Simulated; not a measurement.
**In16Ga8As23 (charge +1): single-point calculation (part 1 of 2)**

System: In16Ga8As23 (defect cell, 47 atoms in the cell, total charge +1).
Method: DFT PBE, scalar-relativistic, plane waves, PAW, spin-polarised.

The structure derives from a Materials Project entry. Figures and captions count atoms from 1; the log counts them from 0 in places.

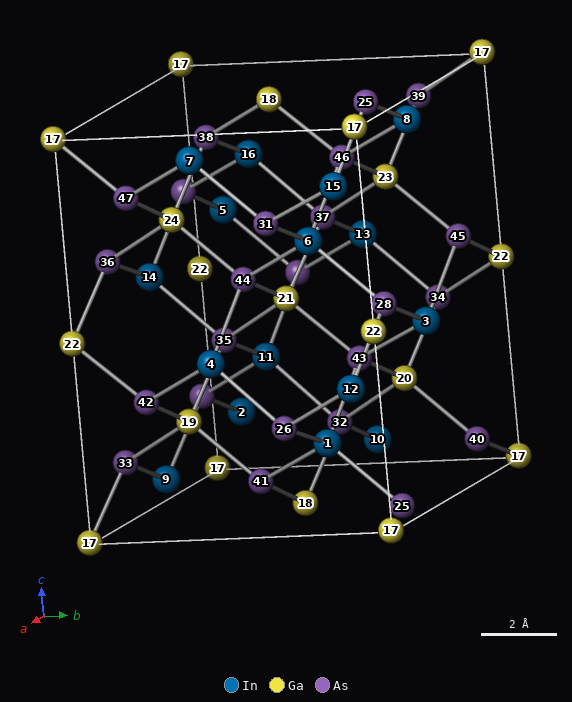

**Figure 1.** The structure as given in the input (ball-and-stick view of the cell of the calculation, seen slightly off an axis; atoms are numbered from 1 in the order of the input). An atom can appear more than once, as a periodic image. Near neighbours in the periodic cell (some may lie outside the picture): In has 4 As at 2.65 to 2.71 Å; In has 3 As at 2.65 to 2.69 Å; Ga has 4 As at 2.52 to 2.59 Å; As has 4 In at 2.65 to 2.71 Å; As has 2 Ga at 2.52 to 2.59 Å and 2 In at 2.65 to 2.69 Å.

Input file:
```yaml
crystal:
  lattice:
    - [6.420552, -2.140184, -9.060064]
    - [-2.140184, 6.420552, -9.060064]
    - [8.560736, 8.560736, 0.0]
  atoms:
    - { symbol: In, position: [0.6633895017, 0.6629858904, 0.1685784053] }
    - { symbol: In, position: [0.1588016323, 0.1640754743, 0.1679010136], spin: 0.2 }
    - { symbol: In, position: [0.4102221023, 0.9137874604, 0.4168262158] }
    - { symbol: In, position: [0.9135808557, 0.4123997358, 0.4183507052] }
    - { symbol: In, position: [0.1598240265, 0.1638397249, 0.6680853354] }
    - { symbol: In, position: [0.6648555913, 0.660366817, 0.6694172918] }
    - { symbol: In, position: [0.9239535531, 0.407004916, 0.924701406], spin: 0.2 }
    - { symbol: In, position: [0.4146889491, 0.9130886374, 0.9172637582] }
    - { symbol: In, position: [0.5869411407, 0.0854495962, 0.0820499587] }
    - { symbol: In, position: [0.0930263367, 0.5766309171, 0.0746014216], spin: 0.2 }
    - { symbol: In, position: [0.3356768044, 0.340208114, 0.3318249484] }
    - { symbol: In, position: [0.8394392852, 0.8349907719, 0.3303252859] }
    - { symbol: In, position: [0.0875312126, 0.5867122539, 0.5814071133] }
    - { symbol: In, position: [0.5859935418, 0.0900067501, 0.5828839469] }
    - { symbol: In, position: [0.8367166399, 0.8365458766, 0.8312024761] }
    - { symbol: In, position: [0.3335521199, 0.3417567384, 0.8333919024], spin: 0.2 }
    - { symbol: Ga, position: [-0.0019187869, -0.0042578327, 0.0041067616] }
    - { symbol: Ga, position: [0.5044557951, 0.5015760529, -0.0043798616] }
    - { symbol: Ga, position: [0.7486234212, 0.2494176266, 0.2501986061] }
    - { symbol: Ga, position: [0.2484752857, 0.7525718803, 0.2498686554] }
    - { symbol: Ga, position: [0.500423236, 0.4975843745, 0.5017411523] }
    - { symbol: Ga, position: [0.0021914022, -0.0005657466, 0.4980754264] }
    - { symbol: Ga, position: [0.2506507311, 0.7511873718, 0.7493376359] }
    - { symbol: Ga, position: [0.747043661, 0.2516267396, 0.7497482473] }
    - { symbol: As, position: [0.6252175278, 0.874635007, -6.04426e-05] }
    - { symbol: As, position: [0.8796939279, 0.6204119013, 0.2460224928] }
    - { symbol: As, position: [0.370039509, 0.1311575857, 0.2465517772] }
    - { symbol: As, position: [0.6249975073, 0.8749381661, 0.4999576411] }
    - { symbol: As, position: [0.1241182484, 0.3757944638, 0.5000757105] }
    - { symbol: As, position: [0.368627442, 0.1303428569, 0.7531888169] }
    - { symbol: As, position: [0.8793741857, 0.6204973818, 0.7534516021] }
    - { symbol: As, position: [0.3029598666, 0.5496982242, 0.1572035647] }
    - { symbol: As, position: [0.7981943125, 0.0493093045, 0.1638080529] }
    - { symbol: As, position: [0.0502066364, 0.7998374449, 0.4123539426] }
    - { symbol: As, position: [0.548346127, 0.3008226685, 0.4130475708] }
    - { symbol: As, position: [0.8010952386, 0.0511141933, 0.6616668493] }
    - { symbol: As, position: [0.2977357644, 0.5523311699, 0.6638698066] }
    - { symbol: As, position: [0.5466301214, 0.3009677541, 0.9151069231] }
    - { symbol: As, position: [0.0503807796, 0.795771094, 0.9114574185] }
    - { symbol: As, position: [0.1991441088, 0.9528017636, 0.0843175741] }
    - { symbol: As, position: [0.704688555, 0.4494378094, 0.0878703634] }
    - { symbol: As, position: [0.9473699049, 0.2022507214, 0.3360161264] }
    - { symbol: As, position: [0.4487839416, 0.6986940389, 0.338129459] }
    - { symbol: As, position: [0.700099908, 0.4497640849, 0.5871488984] }
    - { symbol: As, position: [0.1992238702, 0.9514671636, 0.5864665738] }
    - { symbol: As, position: [0.4506017133, 0.7016545996, 0.8359466199] }
    - { symbol: As, position: [0.95001489, 0.1971083735, 0.8425108942] }
magnetization:
  spin_polarized: true
total_charge: 1
basis:
  ecutwfc: 420
  fft_grid_basis: typed
kpoints:
  mp_grid: { grid: [1, 1, 1] }
hamiltonian:
  xc: pbe
  pseudopotentials: { kind: paw }
scf:
  occupations: { method: gaussian, width: 0.05 }
output:
  forces: true
  stress: false
  eigenvalues: true
  bader: true
  write_density: true
  volumetric_format: npy
  populations: true
```

Machine: 8 threads of Arm Neoverse V2, 24 GiB of memory available, shared host.

Launched with:
```bash
dft run input.yaml --threads 8 --pin off --max-ram 16384MiB --backend cpu --events-out ev --progress --plain --runs-dir out
```

Output:
```
Engine: dft, aarch64-unknown-linux-gnu
Pseudopotentials: kind: paw
Pseudopotential: In, paw, valence charge 13, recommended cutoff 420 eV (normal), In.paw
Pseudopotential: Ga, paw, valence charge 13, recommended cutoff 420 eV (normal), Ga.paw
Pseudopotential: As, paw, valence charge 15, recommended cutoff 420 eV (normal), As.paw
Functional definition: PBE
  parameter kappa = 0.804
  parameter beta = 0.06672455060314922
  exchange = pbe_x(kappa = kappa, mu = beta*pi^2/3)
  correlation = pbe_c(beta = beta)
Crystal: 47 atoms, lattice volume = 1327.955 Å³
Basis set: ecut = 420 eV, 25897 PW (Γ), exchange–correlation on 160×160×162 points (8 copies of the dense FFT grid, shifted against one another)
Bands: 395, of which v1, the nominal top of the filled ones, is band 328 counted from 1 (327 counted from 0)
Symmetry: 1 space group operations
Space group: P1 (ITA 1), of the structure as read, at distance tolerance 1.1e-4 Å
Magnetic group: BNS 1.1 (UNI 1), of the structure as read, at distance tolerance 1.1e-4 Å
k-points: 1
Non-local potential: In, projectors of the file, l = 0: 2, l = 1: 2, l = 2: 2, l = 3: 2
Non-local potential: Ga, projectors of the file, l = 0: 2, l = 1: 2, l = 2: 3, l = 3: 1
Non-local potential: As, projectors of the file, l = 0: 2, l = 1: 2, l = 2: 3, l = 3: 1
PAW form: soft (Blöchl's): semilocal exchange-correlation on the pseudo side does not see the compensation charge
PAW one-centre angular grid: In, 590 points (default); XC on 64 Gauss nodes
PAW one-centre angular grid: Ga, 590 points (default); XC on 64 Gauss nodes
PAW one-centre angular grid: As, 590 points (default); XC on 64 Gauss nodes
Initial density: superposition of atomic densities (chi_scale 0.1, normalization cell)
Starting moments: Σ|m| = 0.8 μB on 4 of 47 sites
Initial wavefunctions: pseudopotential atomic-orbital guess
Functional: x = pbe(κ = 0.804, μ = 0.2195149727645171), c = pbe(β = 0.06672455060314922)
SCF iter   1: F=—  HF=-231543.322826 eV  |F-HF|=—  |Δ(HF+E_count)|=         —  Δρ=1.67e-2 (↑1.67e-2 ↓1.65e-2)  dr2=2.65e1  dr2_m=9.16e-2  M=0.000 μB ∫|m|=0.084 μB  β_m=0.30  ethr=3.10e-3  ⟨swp⟩=6.0  Hψ=3022  notcnv=0  defer=2
preconditioner: auto → Resta (q_TF=auto, 2.426 Å⁻¹)  ε∞=3.4  [insulator: Δε(μ)=0.783 eV  Ē_g=13.469 eV  σ=0.050 eV  W_gap=1.00  n_scr=332 (ndim 8)  ℏωp=21.0 eV  f_vac=0.019  D(μ)=0.00/eV (n_scr^D=0)  ε∞_Penn≈3.4]
spin=Collinear: Resta preconditioning applied to the charge; magnetization (m = ρ↑ − ρ↓) channel mixes plain (no charge-response kernel on spin).
SCF iter   2: F=—  HF=-231539.030589 eV  |F-HF|=—  |Δ(HF+E_count)|=    4.29e0  Δρ=1.18e-2 (↑1.17e-2 ↓1.18e-2)  dr2=1.02e1  dr2_m=4.58e-2  M=0.000 μB ∫|m|=0.067 μB  β_m=0.30  ethr=3.10e-3  ⟨swp⟩=2.0  Hψ=922  notcnv=0  defer=122
SCF iter   3: F=—  HF=-231536.971803 eV  |F-HF|=—  |Δ(HF+E_count)|=    2.06e0  Δρ=5.02e-3 (↑4.63e-3 ↓5.02e-3)  dr2=1.21e0  dr2_m=2.28e-2  M=0.000 μB ∫|m|=0.056 μB  β_m=0.30  ethr=1.56e-3  ⟨swp⟩=3.0  Hψ=872  notcnv=0  defer=122
SCF iter   4: F=—  HF=-231536.916988 eV  |F-HF|=—  |Δ(HF+E_count)|=   5.48e-2  Δρ=1.76e-3 (↑1.76e-3 ↓1.57e-3)  dr2=1.89e-1  dr2_m=1.14e-2  M=0.000 μB ∫|m|=0.042 μB  β_m=0.30  ethr=1.85e-4  ⟨swp⟩=3.0  Hψ=1582  notcnv=0  defer=122
SCF iter   5: F=—  HF=-231536.917252 eV  |F-HF|=—  |Δ(HF+E_count)|=   2.64e-4  Δρ=1.19e-3 (↑1.19e-3 ↓1.15e-3)  dr2=6.20e-2  dr2_m=5.71e-3  M=0.000 μB ∫|m|=0.032 μB  β_m=0.30  ethr=2.88e-5  ⟨swp⟩=2.0  Hψ=778  notcnv=0  defer=122
SCF iter   6: F=—  HF=-231536.940823 eV  |F-HF|=—  |Δ(HF+E_count)|=   2.36e-2  Δρ=6.77e-4 (↑6.77e-4 ↓5.91e-4)  dr2=8.89e-3  dr2_m=2.86e-3  M=0.000 μB ∫|m|=0.025 μB  β_m=0.30  ethr=9.44e-6  ⟨swp⟩=2.0  Hψ=852  notcnv=0  defer=122
SCF iter   7: F=—  HF=-231536.950236 eV  |F-HF|=—  |Δ(HF+E_count)|=   9.41e-3  Δρ=4.04e-4 (↑3.82e-4 ↓4.04e-4)  dr2=1.85e-3  dr2_m=1.43e-3  M=0.000 μB ∫|m|=0.019 μB  β_m=0.30  ethr=1.36e-6  ⟨swp⟩=2.0  Hψ=1264  notcnv=0  defer=122
Mixer restart at iter 7: flushing history
spin-set hold released at iteration 7 (site moments contracting): the magnetisation degrees of freedom join the quasi-Newton model from the next iteration; the mixer history was flushed
SCF iter   8: F=—  HF=-231536.950960 eV  |F-HF|=—  |Δ(HF+E_count)|=   7.24e-4  Δρ=2.86e-4 (↑2.77e-4 ↓2.86e-4)  dr2=9.70e-4  dr2_m=7.15e-4  M=0.000 μB ∫|m|=0.015 μB  β_m=0.63  ethr=2.82e-7  ⟨swp⟩=2.0  Hψ=726  notcnv=0  defer=122
SCF iter   9: F=—  HF=-231536.952531 eV  |F-HF|=—  |Δ(HF+E_count)|=   1.57e-3  Δρ=4.48e-5 (↑4.05e-5 ↓4.48e-5)  dr2=1.46e-4  dr2_m=4.66e-6  M=0.000 μB ∫|m|=0.004 μB  β_m=0.63  ethr=1.48e-7  ⟨swp⟩=2.0  Hψ=854  notcnv=0  defer=122
SCF iter  10: F=—  HF=-231536.952713 eV  |F-HF|=—  |Δ(HF+E_count)|=   1.82e-4  Δρ=1.97e-5 (↑1.91e-5 ↓1.97e-5)  dr2=2.90e-5  dr2_m=8.35e-7  M=0.000 μB ∫|m|=0.001 μB  β_m=0.82  ethr=2.23e-8  ⟨swp⟩=2.0  Hψ=1324  notcnv=0  defer=122
SCF iter  11: F=—  HF=-231536.953190 eV  |F-HF|=—  |Δ(HF+E_count)|=   4.77e-4  Δρ=5.49e-6 (↑5.49e-6 ↓5.13e-6)  dr2=3.35e-6  dr2_m=3.73e-8  M=-0.000 μB ∫|m|=0.000 μB  β_m=0.77  ethr=4.43e-9  ⟨swp⟩=2.0  Hψ=1382  notcnv=0  defer=122
SCF iter  12: F=—  HF=-231536.953192 eV  |F-HF|=—  |Δ(HF+E_count)|=   2.23e-6  Δρ=1.95e-6 (↑1.95e-6 ↓1.94e-6)  dr2=4.42e-7  dr2_m=2.31e-9  M=-0.000 μB ∫|m|=0.000 μB  β_m=0.72  ethr=5.11e-10  ⟨swp⟩=2.0  Hψ=1262  notcnv=0  defer=122
SCF iter  13: F=—  HF=-231536.953192 eV  |F-HF|=—  |Δ(HF+E_count)|=   2.92e-8  Δρ=7.18e-7 (↑7.18e-7 ↓6.97e-7)  dr2=2.25e-8  dr2_m=9.79e-10  M=-0.000 μB ∫|m|=0.000 μB  β_m=0.77  ethr=1.52e-11  ⟨swp⟩=10.0  Hψ=3959  notcnv=0
SCF iter  14: F=-231536.953192 eV  HF=-231536.953192 eV  |F-HF|=2.91e-10  |Δ(HF+E_count)|=   1.25e-8  Δρ=2.49e-7 (↑2.49e-7 ↓2.49e-7)  dr2=3.57e-9  dr2_m=1.52e-10  M=-0.000 μB ∫|m|=0.000 μB  ethr=3.43e-12  ⟨swp⟩=3.0  Hψ=2109  notcnv=0
SCF 1 converged in 14 iterations: F = -231536.953192 eV  dr2 = 3.57e-9
  greatest PAW one-centre occupation: 0.999 electrons in one spin orbital (limit 2), on the As atom at site 46 (counted from 0), in its partial waves of l = 2
```

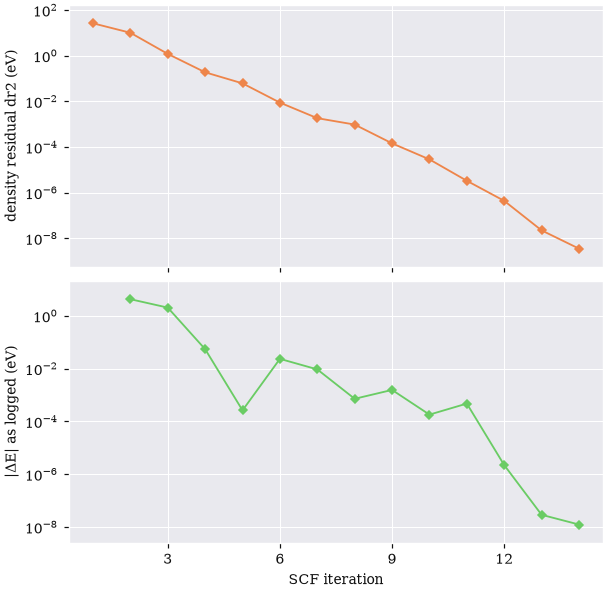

**Figure 2.** Convergence of the self-consistent field: density residual dr2 and size of the energy change against the SCF iteration. The residual falls at every step.

```
WARN: the starting moments were not kept: the SCF closed with an absolute magnetisation of 5.1e-5 μB, where they sum to 0.8 μB in size (4 sites). That is at most 0.1 of that sum. Measured as dr2_m measures the in/out step, that magnetisation stands 2.0e-11 eV from none, at or under the dr2_threshold of 1.0e-7 eV: it is no larger than a step whose dr2_m would equal this threshold. The system may hold no moment; this SCF shows only that its start led to no more than that. To try another start: raise the starting moments (crystal.atoms[].spin, magnetization.per_species, magnetization.initial_magnetization, or on a non-collinear deck that types none of these the spinor_matrix: blocks that start its atoms; where the total moment is fixed, keep their sum and leave initial_magnetization as it is; typed ones take the place of any that the run laid by itself, positive ones on a crystal's lanthanoids without a Hubbard term where scf.initial_density.shell_occupations: [] is typed) or, if the notice of its spin-set hold's release reads "site moments contracting" or "site moments show no strong build", lengthen the hold (scf.mixing.spin_hold: { on: { confirm: 4 } }). Each may lead to a state that holds a moment. A second SCF, from the converged charge density, with the starting moments and any scf.initial_density.shell_occupations laid on it anew, would have followed, and was not run: the deck does not ask for one (magnetization.retry_lost_moments is false, the default). To let it run, set magnetization.retry_lost_moments: true and run the deck again, where that key's refused combinations let it; where memory then withholds it, that run's warning says so.
SCF converged after 14 iterations
Magnetization: -0.0000 μB (328.0000 up, 328.0000 down)
Absolute magnetization: 0.0001 μB (∫|ρ↑−ρ↓|, with the PAW one-centre terms)
Spin contamination: 0.0000 ħ² per cell (⟨S²⟩ above its minimum at these occupations)
Per-site moments (μB) at R_I (Å): [(4.149372281688246e-9, 1.0958289026970864), (-1.0250024561380244e-6, 1.0929556849861022), (2.2256060333024407e-8, 1.0968374176360214), (-9.841433879014275e-9, 1.09287006660677), (-5.3001911226234584e-9, 1.0951989584993531), (1.0995654546208885e-8, 1.0968052235040051), (-9.919371678812376e-7, 1.1030451865228401), (-2.7272865391005445e-8, 1.0927599925259246), (-2.6103050757507853e-8, 1.0926473531975636), (-9.900715907681843e-7, 1.102579959562626), (-4.102692900193911e-9, 1.0947280591774624), (1.3750572227510429e-8, 1.0969754783218315), (-1.0983232203720575e-8, 1.0934291710299309), (2.383041317870257e-8, 1.096874532817723), (4.450295018206939e-9, 1.0956776844346288), (-1.0450265494091684e-6, 1.0947146610402707), (-2.1102922454911696e-8, 1.0380894440122812), (-1.7679207314973426e-8, 1.0382577715375072), (-1.6344435878209765e-8, 1.0390741574018705), (4.1088118975128484e-9, 1.0403893968665223), (6.4640196707277065e-9, 1.038294398656202), (2.5883784514365514e-9, 1.0384688262210215), (-1.747453270079132e-8, 1.038610716188452), (7.98231794715117e-9, 1.0403084014380157), (3.1434743154453516e-9, 1.0926473531975636), (8.396951813830659e-7, 1.0963805660953665), (9.827487255524812e-7, 1.0929556849861022), (5.772465300197981e-7, 1.1065919146704175), (-2.738027342978315e-8, 1.09287006660677), (9.937248754210601e-7, 1.0947146610402707), (8.3329975595456e-7, 1.0959767014798536), (1.1234369303936942e-6, 1.04683033904406), (4.856469381940938e-8, 1.0380894440122812), (1.9128163030942602e-7, 1.0403893968665223), (2.2177722976504458e-7, 1.038294398656202), (3.878252590439588e-7, 1.0447294563854475), (7.882443151510271e-7, 1.038610716188452), (8.614886069997456e-7, 1.0382577715375072), (8.365108965007867e-7, 1.0444569697789505), (8.614223461365204e-7, 1.0382832195308613), (8.321811886423442e-7, 1.0442976796443362), (7.934955321438763e-7, 1.0390741574018705), (3.9119638513370725e-7, 1.044609090203229), (1.9309606318062714e-7, 1.0403084014380157), (2.2014729567567122e-7, 1.0384688262210215), (3.570922384662566e-8, 1.0386193312886096), (1.133108753177232e-6, 1.0464941178287754)]
Free energy (F): -231536.953192 eV
Harris-Foulkes:  -231536.953192 eV  (|F-HF|=2.91e-10)
Internal energy: -231536.953182 eV  (E = F + TS)
E sigma→0 (E₀):  -231536.953187 eV
Entropy (-TS):   -0.000010 eV (-0.000 meV/atom)
Fermi energy:    6.920266 eV
```

Timing: the run behind this (47 atoms in its input) needed 79 s (wall time) on 8 threads of Arm Neoverse V2. The machine was shared, and the program was a development build.
